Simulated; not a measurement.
In doubt: masses and optical values from hybrid runs of this build are listed as unsure (in some of the runs), which bears on the screening that GW takes from such a start.

CdPS3 (C2/m), computed twice by G0W0.

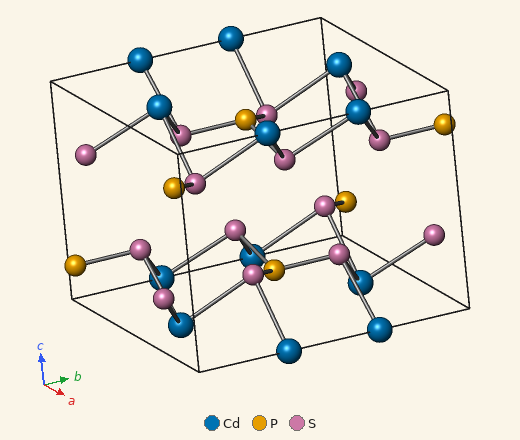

The structure (cadmium blue, phosphorus orange, sulfur pink). Some periodic images of atoms are drawn too.

```cif
data_structure
_symmetry_space_group_name_H-M 'P 1'
_symmetry_Int_Tables_number 1
_cell_length_a 6.1129
_cell_length_b 6.1129
_cell_length_c 6.7145
_cell_angle_alpha 98.568
_cell_angle_beta 98.568
_cell_angle_gamma 120.008
_cell_volume 207.40
loop_
_atom_site_label
_atom_site_type_symbol
_atom_site_fract_x
_atom_site_fract_y
_atom_site_fract_z
_atom_site_occupancy
Cd1 Cd 0.33227 0.66773 0.00000 1
Cd2 Cd 0.66773 0.33227 0.00000 1
P3 P 0.05668 0.05668 0.17393 1
P4 P 0.94332 0.94332 0.82607 1
S5 S 0.40365 0.08520 0.26280 1
S6 S 0.91480 0.59635 0.73720 1
S7 S 0.23492 0.23492 0.74086 1
S8 S 0.76508 0.76508 0.25914 1
S9 S 0.59635 0.91480 0.73720 1
S10 S 0.08520 0.40365 0.26280 1
```

The structure was relaxed with LDA. The runs that relaxed it are not among those shown.

The first (start LDA, 4×4×2 mesh, 402 empty bands, screening to 90 eV, plasmon pole, PAW set soft_1 files; 1 × NVIDIA GB200 (shared by 2 runs) with 24 threads of Arm Neoverse V2, shared host) gave, on its mesh: starting gap 1.78 eV, G0W0 gap 2.99 eV, RPA ε∞ (mean) 6.53, 11 s.

The second gave: starting gap 3.83 eV, G0W0 gap 3.78 eV, RPA ε∞ (mean) 4.49, 31 s.

Question: What was changed in the input? Choose among start, files, mesh, bands and cutoff, frequency model or another key.

Changed: start from LDA to PBE0 and frequency model from plasmon pole to contour deformation. A jump of this size in the start, with ε∞ moving the other way, marks another functional. Other changes could give like numbers; this is the one that was made.

Limits: not at the basis limit; no spin-orbit coupling; coarse k mesh.

[Paths, hosts, dates, memory and timing lines, banners, echoed tables and standing remarks are left out of the program output.]

[Logs are printed without paths, hosts, clocks, repeated set-up lines and the standing remarks that a program may print on its own settings, such as how far it seeks lower states.]

[Runs of the session that timed out or met a known fault of the program may be left out.]

[Cells called generated may have been cut or substituted from an entry of the Crystallography Open Database or the Materials Project.]

[Hosts, paths, dates, database ids (printed as entryN), source tags and the programs' standing remarks are cut or masked in the printed files.]
